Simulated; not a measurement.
## Single-point calculation, with input and output: Ti4S3 (charge +1)

The run: single-point calculation of Ti4S3, charge +1, multiplicity 2. Method and program: UKS SVWN5/def2-mTZVP.

Some settings of this run were made unusual or wrong on purpose. The geometry comes from this level: PBE-D4/def2-SVP. Figures and captions count atoms from 1; the log counts them from 0 in places.

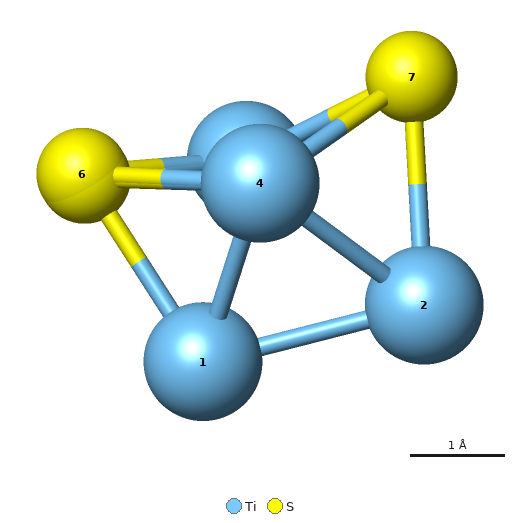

**Figure 1.** The structure as given in the input (ball-and-stick view, seen at a tilt; atoms are numbered from 1 in the order of the input). Sticks mark near contacts.

Input:
```yaml
crystal:
  periodic: [false, false, false]
  atoms:
    - {symbol: Ti, position_ang: [0.703880, -1.448298, 0.487553]}
    - {symbol: Ti, position_ang: [1.407854, 0.857718, 0.890458]}
    - {symbol: Ti, position_ang: [-0.419329, 0.263135, -1.164066]}
    - {symbol: Ti, position_ang: [-0.913661, -0.034000, 1.484759]}
    - {symbol: S, position_ang: [-1.485394, -1.409189, -0.359826]}
    - {symbol: S, position_ang: [-1.535394, -1.409189, -0.359826]}
    - {symbol: S, position_ang: [-0.647313, 2.079158, 0.370665]}
basis:
  gaussian: {orbitals: def2-mTZVP}
total_charge: 1
magnetization: {spin_polarized: true, initial_magnetization: 1}
hamiltonian: {xc: {name: SVWN5}, pseudopotentials: {relativity: none}}
scf: {omitted_lower_state_checks: [starts]}
output: {forces: true}
```

Launched with:
```bash
dft run in.yaml --threads 4 --pin off --events-out ev --progress --plain --max-ram 6963MiB
```

What the program printed:
```
Functional definition: SVWN5
  name "SVWN5"
  cite "Dirac, Proc. Camb. Phil. Soc. 26, 376 (1930) doi:10.1017/S0305004100016108"
  cite "Slater, Phys. Rev. 81, 385 (1951) doi:10.1103/PhysRev.81.385"
  cite "Vosko, Wilk & Nusair, Can. J. Phys. 58, 1200 (1980) doi:10.1139/p80-159"
  exchange = slater_x
  correlation = vwn5_c
these checks for a lower state are left out or cut short: starts
2025 factors; their error is unknown
mean field evaluation 1: about -70490.2653 eV, gradient 1.9e2 eV
mean field evaluation 2: about -69113.0717 eV, gradient 4.9e2 eV
mean field evaluation 4: about -69485.3032 eV, gradient 4.9e2 eV
mean field evaluation 8: about -70579.5634 eV, gradient 3.4e0 eV
mean field evaluation 16: about -70577.7739 eV, gradient 1.9e-5 eV
a density is far from that of the atoms, so the factors are made again for it
2109 factors; integrals over basis functions are off by at most 1.0e-4 eV
mean field evaluation 32: about -70577.7645 eV, gradient 2.7e-5 eV
mean field -70577.76454133 eV, -2593.6850075668 hartree, gradient 2.9e-6 eV, S^2 0.767394; 0 other end points of the search recorded, 0 dependent functions left out
the calculation of the forces begins
reference -70577.76458986 eV, -2593.6850093502 hartree; 68, 67 occupied and 130, 131 virtual orbitals, 2109 factors
Total energy: -70577.76458986 eV, -2593.6850093502 hartree
Atom 0 at     0.703880    -1.448298     0.487553 Å, force    -1.165535    -2.303273    -0.499525 eV/Å
Atom 1 at     1.407854     0.857718     0.890458 Å, force    -1.475267    -0.047830    -0.421012 eV/Å
Atom 2 at    -0.419329     0.263135    -1.164066 Å, force    -6.797578    -5.507443     3.883722 eV/Å
Atom 3 at    -0.913661    -0.034000     1.484759 Å, force    -3.422938    -2.558251    -7.327007 eV/Å
Atom 4 at    -1.485394    -1.409189    -0.359826 Å, force 1414894.499789   -41.914110   -15.520002 eV/Å
Atom 5 at    -1.535394    -1.409189    -0.359826 Å, force -1414882.619359    53.255006    19.442400 eV/Å
Atom 6 at    -0.647313     2.079158     0.370665 Å, force     0.980887    -0.924099     0.441423 eV/Å
Dipole moment:     0.402935    -0.403725     0.129472 e Å
Checks for a lower state left out: starts
```

What the run reported:

- outcome: converged
- total energy: −70577.7646 eV
- ⟨S²⟩: 0.767
- SCF solution under orbital rotations: stable
- largest force (length of the vector): 1414894.500 eV/Å
- hardware: 4 threads of Arm Neoverse V2, 23 GiB of memory available, shared host
- wall time: 32 s (CPU time 2 min)
- peak memory: 0.65 GiB

This input holds a deliberate fault: two atoms are placed far too close. The program still converged, but the numbers can't be taken as results for the intended system.
